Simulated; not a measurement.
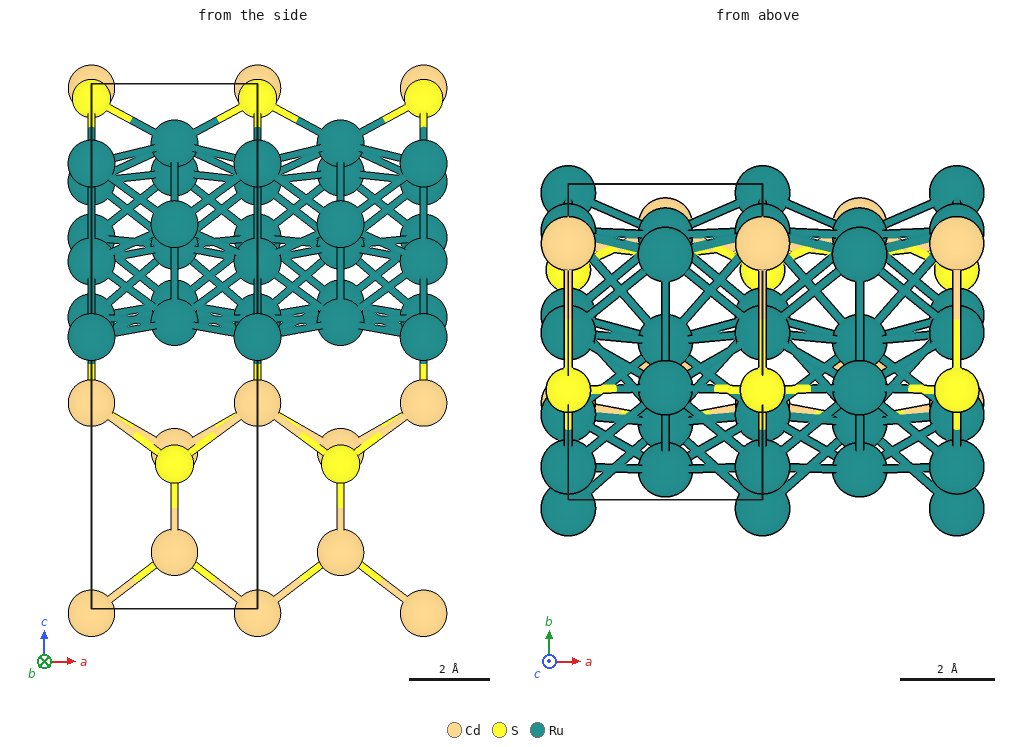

A ball-and-stick picture of a periodic stack of two materials, seen from the side and from above; the box is the simulation cell in a reduced setting, and 2×1 cells are drawn in the plane (a layer on the cell's face shows at both ends).

**Which materials form the stack, and in what orientation?**

CdS (1 0 0) (P6_3mc, 8 atoms) and Ru (2 1 0) (P6_3/mmc, 12 atoms).

**Give the in-plane cell and the period of the stack.**

The in-plane vectors are 4.16 and 6.77 Å long, those of CdS, to which Ru is strained; the stack repeats after 13.2 Å.

The atoms and the stacking vector were relaxed with DFT r2SCAN, scalar-relativistic, plane waves, PAW, the in-plane cell held. The two parents, named as they started, are listed structures, not always the stable forms, and thin layers can change their stacking on relaxation.

The r2SCAN cell relaxation behind this (20 atoms in its input) took 39 min (wall time) on 8 threads of Arm Neoverse V2, with a peak memory of 5.3 GiB. The host was shared, so the time is rough. The program was a development build.
